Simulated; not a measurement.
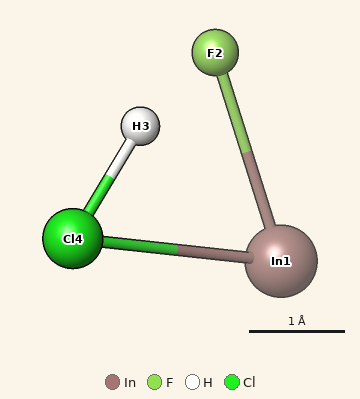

*The starting structure (ball-and-stick view, seen at a tilt; atoms are numbered from 1 in the order of the input). Sticks mark near contacts.*

Bond lengths as drawn: Cl–H 1.44 Å, Cl–In 2.63 Å and F–In 2.36 Å.

## Geometry relaxation of InHClF

- system: InHClF
- method: RKS PBE0-D4/def2-SVP

The input holds or restrains some coordinates. Figures and captions count atoms from 1; the log counts them from 0 in places.

## Output
```
Functional definition: PBE0
  name "PBE0"
  cite "Adamo & Barone, J. Chem. Phys. 110, 6158 (1999) doi:10.1063/1.478522"
  cite "Perdew, Burke & Ernzerhof, Phys. Rev. Lett. 77, 3865 (1996) doi:10.1103/PhysRevLett.77.3865"
  parent pbe
  parameter a = 0.25
  parameter kappa = 0.804
  parameter beta = 0.06672455060314922
  exchange = (1 - a)*pbe_x(kappa = kappa, mu = beta*pi^2/3) + a*exact_x
  correlation = pbe_c(beta = beta)
741 factors; integrals over basis functions are off by at most 2.8e-4 eV
mean field evaluation 1: about -20416.8111 eV, gradient 3.4e1 eV
mean field evaluation 2: about -20409.8910 eV, gradient 7.3e1 eV
mean field evaluation 4: about -20418.8228 eV, gradient 2.4e0 eV
mean field evaluation 8: about -20418.8549 eV, gradient 5.8e-2 eV
mean field evaluation 16: about -20418.8549 eV, gradient 1.4e-5 eV
mean field -20418.85493662 eV, -750.3790785237 hartree, gradient 1.4e-5 eV, S^2 0.000000; 0 other end points of the search recorded, 0 dependent functions left out
the calculation of the forces begins
reference -20418.85496210 eV, -750.3790794601 hartree; 24, 24 occupied and 39, 39 virtual orbitals, 741 factors
relax step   1: F+E_penalty+E_count = -20418.92272333 eV  Δ(F+E_penalty+E_count) = +0.000e0 eV  max|allowed force component| = 1.172e0 eV/Å  Δτ_max = 0.0000 Å  (25 SCF iters, accepted)
  distance F 1 - H 2 held at 1.205035 Å   reaction = +1.5513e0 eV/Å
  distance In 0 - F 1 held at 2.362644 Å   reaction = +7.1227e-1 eV/Å
  distance In 0 - H 2 held at 2.286247 Å   reaction = -8.8302e-1 eV/Å
these checks for a lower state are left out or cut short: starts, cluster_reference, orbital_swaps, neighbouring_geometries, increment
741 factors; integrals over basis functions are off by at most 2.9e-4 eV
mean field -20418.91164659 eV, -750.3811625769 hartree, gradient 7.5e-6 eV, S^2 0.000000; 0 other end points of the search recorded, 0 dependent functions left out
the calculation of the forces begins
reference -20418.91167218 eV, -750.3811635171 hartree; 24, 24 occupied and 39, 39 virtual orbitals, 741 factors
relax step   2: F+E_penalty+E_count = -20418.97973286 eV  Δ(F+E_penalty+E_count) = -5.701e-2 eV  max|allowed force component| = 4.990e-1 eV/Å  Δτ_max = 0.0459 Å  (29 SCF iters, accepted)
  distance F 1 - H 2 held at 1.205035 Å   reaction = +1.5267e0 eV/Å
  distance In 0 - F 1 held at 2.362644 Å   reaction = +7.8156e-1 eV/Å
  distance In 0 - H 2 held at 2.286247 Å   reaction = -8.0771e-1 eV/Å
these checks for a lower state are left out or cut short: starts, cluster_reference, orbital_swaps, neighbouring_geometries, increment
741 factors; integrals over basis functions are off by at most 2.8e-4 eV
mean field -20418.93103674 eV, -750.3818751518 hartree, gradient 7.5e-6 eV, S^2 0.000000; 0 other end points of the search recorded, 0 dependent functions left out
the calculation of the forces begins
reference -20418.93106235 eV, -750.3818760927 hartree; 24, 24 occupied and 39, 39 virtual orbitals, 741 factors
relax step   3: F+E_penalty+E_count = -20418.99898889 eV  Δ(F+E_penalty+E_count) = -1.926e-2 eV  max|allowed force component| = 9.908e-2 eV/Å  Δτ_max = 0.0298 Å  (29 SCF iters, accepted)
  distance F 1 - H 2 held at 1.205035 Å   reaction = +1.6771e0 eV/Å
  distance In 0 - F 1 held at 2.362644 Å   reaction = +7.2882e-1 eV/Å
  distance In 0 - H 2 held at 2.286247 Å   reaction = -7.8629e-1 eV/Å
these checks for a lower state are left out or cut short: starts, cluster_reference, orbital_swaps, neighbouring_geometries, increment
741 factors; integrals over basis functions are off by at most 2.8e-4 eV
mean field evaluation 32: about -20418.9169 eV, gradient 3.5e-3 eV
mean field -20418.93300737 eV, -750.3819475708 hartree, gradient 7.8e-6 eV, S^2 0.000000; 0 other end points of the search recorded, 0 dependent functions left out
the calculation of the forces begins
reference -20418.93303296 eV, -750.3819485114 hartree; 24, 24 occupied and 39, 39 virtual orbitals, 741 factors
relax step   4: F+E_penalty+E_count = -20419.00081690 eV  Δ(F+E_penalty+E_count) = -1.828e-3 eV  max|allowed force component| = 3.978e-3 eV/Å  Δτ_max = 0.0145 Å  (29 SCF iters, accepted)
  distance F 1 - H 2 held at 1.205035 Å   reaction = +1.7704e0 eV/Å
  distance In 0 - F 1 held at 2.362644 Å   reaction = +6.8484e-1 eV/Å
  distance In 0 - H 2 held at 2.286247 Å   reaction = -7.8509e-1 eV/Å
```

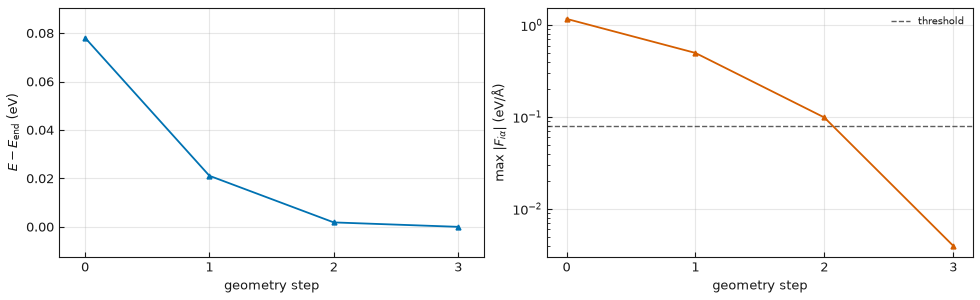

*Progress of the restrained relaxation, step by step (the first geometry is step 0 here and step 1 in the log).*

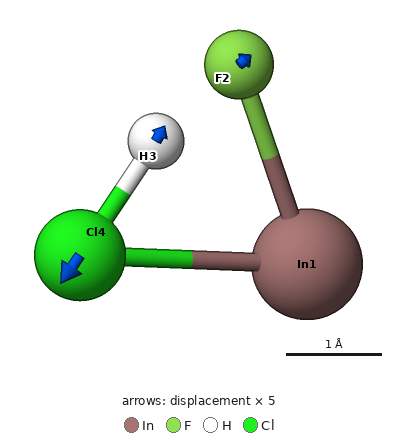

*The starting structure with the displacements as blue arrows, magnified 5 times (ball-and-stick view, seen at a tilt). The two geometries are laid on each other by the best rigid fit.*

The atom that moves furthest after the best rigid fit is Cl4 (0.074 Å). By element the largest moves are Cl 0.074 Å, H 0.039 Å, F 0.036 Å, In 0.008 Å. Among the contacts that change: H3–Cl4 1.445 → 1.557 Å, In1–Cl4 2.631 → 2.663 Å. Among the angles that change: F2–In1–Cl4 63.2° → 65.6°. Over 3 geometry steps the energy falls by 0.078 eV. Largest force component left free by the constraints: 1.2 eV/Å at the start, 0.004 eV/Å at the end. (Atoms are counted from 1 in the order of the input.)

```
741 factors; integrals over basis functions are off by at most 2.8e-4 eV
mean field -20418.93300737 eV, -750.3819475708 hartree, gradient 7.8e-6 eV, S^2 0.000000; 1 other end points of the search recorded, 0 dependent functions left out
the calculation of the forces begins
reference -20418.93303296 eV, -750.3819485114 hartree; 24, 24 occupied and 39, 39 virtual orbitals, 741 factors
Total energy: -20419.00084250 eV, -750.3844404659 hartree
Atom 0 at    -1.291808    -0.948585     0.279206 Å, force    -0.080384    -0.318908    -0.217964 eV/Å
Atom 1 at     0.623008    -0.559045    -1.048886 Å, force    -0.651193     1.153887     1.617586 eV/Å
Atom 2 at     0.556323     0.304714    -0.211280 Å, force     0.728632    -0.836031    -1.402253 eV/Å
Atom 3 at     0.112478     1.202915     0.981060 Å, force     0.002945     0.001052     0.002631 eV/Å
Dipole moment:    -0.524894    -0.363398     0.134219 e Å
```

## Trajectory as extended XYZ (Å, eV, eV/Å), 4 frames, from step=1 to step=4
```
4
Properties=species:S:1:pos:R:3:forces:R:3 step=1 energy=-20418.92272
In   -1.2986   -0.9519    0.2816   -0.0458  -0.4603  -0.3683
F     0.6258   -0.5333   -1.0236   -0.7235   0.4463   1.0089
H     0.5387    0.3266   -0.1839    1.0360  -1.0383  -1.8130
Cl    0.1341    1.1586    0.9260   -0.2667   1.0522   1.1724
4
Properties=species:S:1:pos:R:3:forces:R:3 step=2 energy=-20418.97973
In   -1.3012   -0.9674    0.2706    0.0564  -0.2420  -0.2694
F     0.6226   -0.5417   -1.0334   -0.7483   0.6934   1.2915
H     0.5373    0.3121   -0.1873    0.9126  -0.7864  -1.5211
Cl    0.1413    1.1970    0.9502   -0.2208   0.3350   0.4990
4
Properties=species:S:1:pos:R:3:forces:R:3 step=3 energy=-20418.99899
In   -1.2958   -0.9574    0.2745   -0.0161  -0.2651  -0.2227
F     0.6235   -0.5548   -1.0433   -0.6985   1.0234   1.5238
H     0.5476    0.3073   -0.2047    0.7942  -0.7942  -1.4002
Cl    0.1248    1.2049    0.9737   -0.0795   0.0358   0.0991
4
Properties=species:S:1:pos:R:3:forces:R:3 step=4 energy=-20419.00082
In   -1.2918   -0.9486    0.2792   -0.0804  -0.3189  -0.2180
F     0.6230   -0.5590   -1.0489   -0.6512   1.1539   1.6176
H     0.5563    0.3047   -0.2113    0.7286  -0.8360  -1.4023
Cl    0.1125    1.2029    0.9811    0.0029   0.0011   0.0026
```

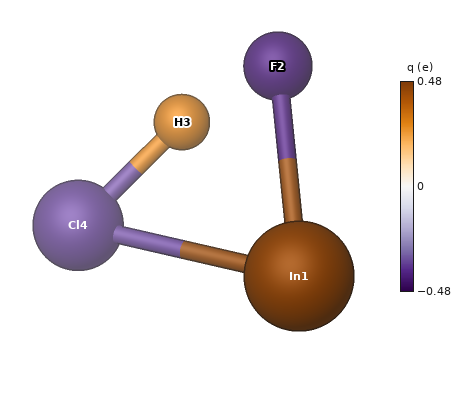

*Mulliken charges, as the colour of each atom (ball-and-stick view, seen at a tilt; atoms are numbered from 1 in the order of the input).*

By element: In +0.45, F −0.41, H +0.31 and Cl −0.36 e.

This output came from the following input.

## Input file
```yaml
crystal:
  periodic: [false, false, false]
  atoms:
    - {symbol: In, position_ang: [-1.298600, -0.951900, 0.281600]}
    - {symbol: F, position_ang: [0.625800, -0.533300, -1.023600]}
    - {symbol: H, position_ang: [0.538700, 0.326600, -0.183900]}
    - {symbol: Cl, position_ang: [0.134100, 1.158600, 0.926000]}
basis:
  gaussian: {orbitals: def2-SVP}
hamiltonian: {xc: pbe0, dispersion: d4}
relax: {f_tol: 0.08, max_steps: 120, escape_saddle: false, constraints: [{distance: [1, 2]}, {distance: [0, 1]}, {distance: [0, 2]}]}
```

Launched with:
```bash
dft run in.yaml --threads 2 --pin off --events-out ev --progress --plain --max-ram 4352MiB
```

## Results in brief

```tsv
quantity	value
outcome	converged under the restraints of the input
total energy	−20419.0008 eV
mean-field energy	−20418.9330 eV
dispersion energy	−0.0678 eV
SCF solution under orbital rotations	stable
largest force (length of the vector) at the end, held atoms and coordinates included	2.091 eV/Å
dipole moment	3.13 D
hardware	2 threads of Arm Neoverse V1, 23 GiB of memory available, shared host
wall time	7 s (CPU time 12 s)
peak memory	0.13 GiB
```
